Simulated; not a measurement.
# Which axis? Three views of Mg

Mg in the hexagonal space group P6₃/mmc, with a = 3.175 Å and c = 5.152 Å. This is the relaxed structure, by PBEsol.

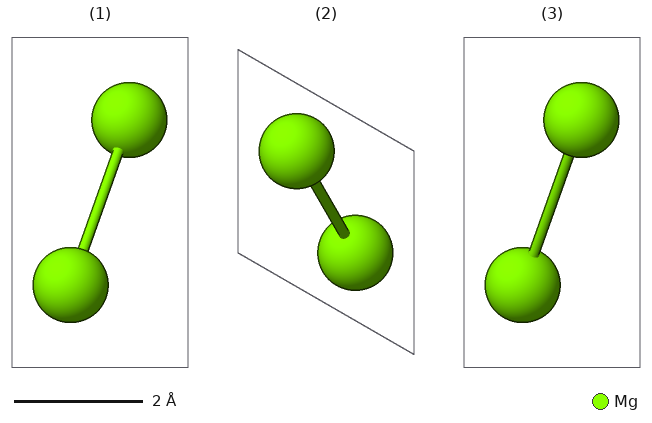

## Exercises

1. Which panel looks down c?

## Answers

1. Panel (2). Down c the outline of a hexagonal cell is a rhombus with angles of 60° and 120°, 3.17 Å on a side. The other two show rectangles of 2.75 by 5.15 Å, since a and b make an angle of 120° and so one of them is seen foreshortened.

Run time: 16 s on 4 threads of Arm Neoverse V2, shared host (cell relaxation, PBEsol, Mg, 2 atoms, k-mesh 15×15×6, cutoff 420 eV).
